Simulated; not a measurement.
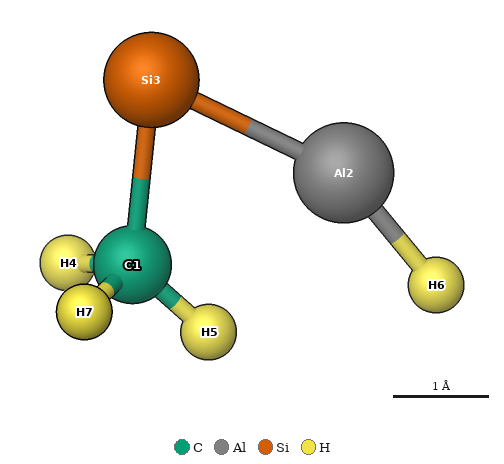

*The structure (ball-and-stick view, seen at a tilt; atoms are numbered from 1 in the order of the input). Sticks mark near contacts.*

Bond lengths as drawn: Al–H 1.60 Å, Al–Si 2.30 Å, C–H 1.09 to 1.11 Å and C–Si 2.04 Å.

Run report: CH4AlSi, single-point calculation

System: CH4AlSi, multiplicity 2.
Method: UKS wB97M-V/def2-TZVPP.

The geometry comes from this level: PBE0-D4/def2-TZVP.

## The input
```yaml
crystal:
  periodic: [false, false, false]
  atoms:
    - {symbol: C, position_ang: [-0.510492, -0.400787, -0.555957]}
    - {symbol: Al, position_ang: [0.634178, 1.013155, 1.047399]}
    - {symbol: Si, position_ang: [1.431714, -0.813688, -0.105293]}
    - {symbol: H, position_ang: [-1.064091, -1.314589, -0.322663]}
    - {symbol: H, position_ang: [-1.146727, 0.416862, -0.152404]}
    - {symbol: H, position_ang: [-0.453603, 2.098518, 1.485227]}
    - {symbol: H, position_ang: [-0.532655, -0.251424, -1.639067]}
basis:
  gaussian: {orbitals: def2-TZVPP}
magnetization: {spin_polarized: true, initial_magnetization: 1}
hamiltonian: {xc: {name: wB97M-V}}
```

Run on 2 threads of Arm Neoverse V1, 23 GiB of memory available, shared host.

Command:
```bash
dft run in.yaml --threads 2 --pin off --events-out ev --progress --plain --max-ram 4352MiB
```

## What the program printed
```
Functional definition: wB97M-V
  name "wB97M-V"
  cite "Mardirossian & Head-Gordon, J. Chem. Phys. 144, 214110 (2016) doi:10.1063/1.4952647"
  cite "Becke, J. Chem. Phys. 107, 8554 (1997) doi:10.1063/1.475007"
  cite "Vydrov & Van Voorhis, J. Chem. Phys. 133, 244103 (2010) doi:10.1063/1.3521275"
  # Of w^i u^j: cxij and so on, Table III.
  parameter omega = 0.3/bohr
  parameter cx = 0.15
  parameter cx01 = 1.007
  parameter cx10 = 0.259
  parameter css00 = 0.443
  parameter css04 = -1.437
  parameter css10 = -4.535
  parameter css20 = -3.390
  parameter css43 = 4.278
  parameter cos00 = 1.000
  parameter cos10 = 1.358
  parameter cos20 = 2.924
  parameter cos21 = -8.812
  parameter cos60 = -1.390
  parameter cos61 = 9.142
  parameter b = 6.0
  parameter c = 0.01
  gx(w, u) = 1 - cx + cx01*u + cx10*w
  gss(w, u) = css00 + css04*u^4 + css10*w + css20*w^2 + css43*w^4*u^3
  gos(w, u) = cos00 + cos10*w + (cos20 + cos21*u)*w^2 + (cos60 + cos61*u)*w^6
  exchange = spin_sum(e_x_unif_sr(omega)*gx(b97_w, b97_u_x)) + cx*exact_x_sr(omega) + exact_x_lr(omega)
  correlation = spin_sum(e_c_pw_mod_same_spin*gss(b97_w, b97_u_same))
      + integral(e_c_pw_mod_opposite_spin*gos(b97_w_opposite, b97_u_opposite)) + vv10(b, c)
979 factors; their error is unknown
238 factors; integrals over basis functions are off by at most 1.6e-5 eV
mean field evaluation 1: about -15569.3323 eV, gradient 2.8e1 eV
mean field evaluation 2: about -15569.9815 eV, gradient 2.5e1 eV
mean field evaluation 4: about -15573.1382 eV, gradient 4.3e-1 eV
mean field evaluation 8: about -15573.1488 eV, gradient 2.2e-1 eV
mean field evaluation 16: about -15573.1494 eV, gradient 4.1e-3 eV
mean field -15573.14940172 eV, -572.3026846534 hartree, gradient 6.0e-5 eV, S^2 0.751852; 0 other end points of the search recorded, 0 dependent functions left out
reference -15573.14944649 eV, -572.3026862987 hartree; 19, 18 occupied and 152, 153 virtual orbitals, 979 factors
Total energy: -15573.14944649 eV, -572.3026862987 hartree
```

## Summary

```json
{"quantity": "outcome", "value": "converged"}
{"quantity": "total energy", "value": "−15573.1494 eV"}
{"quantity": "⟨S²⟩", "value": "0.752"}
{"quantity": "SCF solution under orbital rotations", "value": "stable"}
{"quantity": "wall time", "value": "17 s (CPU time 32 s)"}
{"quantity": "peak memory", "value": "0.6 GiB"}
```
